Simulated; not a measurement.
# Magnons of CrPbO₃

CrPbO₃, cubic, space group Pm3̄m (No. 221); a = 4.011 Å. Magnons computed with PBEsol with a Hubbard term (U − J = 3.5 eV on Cr, a chosen value on which the result depends), from exchange couplings between the atomic moments.

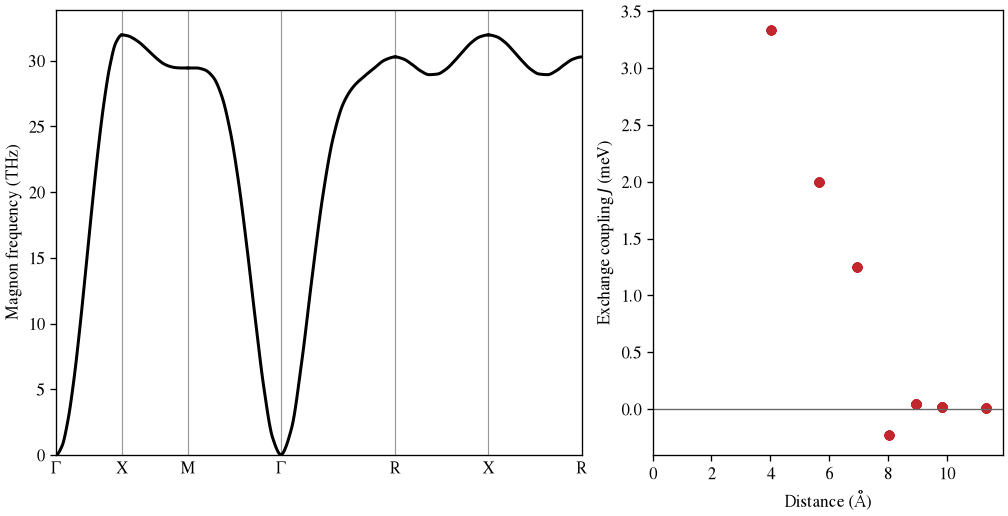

The order computed is ferromagnetic, with moments of 2.22 μB on Cr. It is the lowest of the few orders that were tried for this material, which needn't be the order found in nature. The one branch reaches up to 31.97 THz, at X. From Γ towards X the lowest branch starts as the square of the wavevector, as it should in a ferromagnet; the stiffness in that direction is about 550 meV Å². The right-hand panel shows the strongest couplings. The largest, 3.3 meV between Cr atoms 4.01 Å apart, favours parallel moments. Energies are minus the sum of J e·e′ over all pairs, each counted twice, with unit vectors e. The calculation is adiabatic: no gap from magnetic anisotropy, and no damping, which in a metal can wash out the upper branches.

Cost of the run (SCF, exchange couplings and bands, from a saved state, PBEsol+U, spin-polarised, CrPbO3, 5 atoms, k-mesh 8×8×8, cutoff 420 eV): 2.6 min of wall time on 4 threads of Arm Neoverse V1, shared host. The earlier runs whose files it reads are not counted.
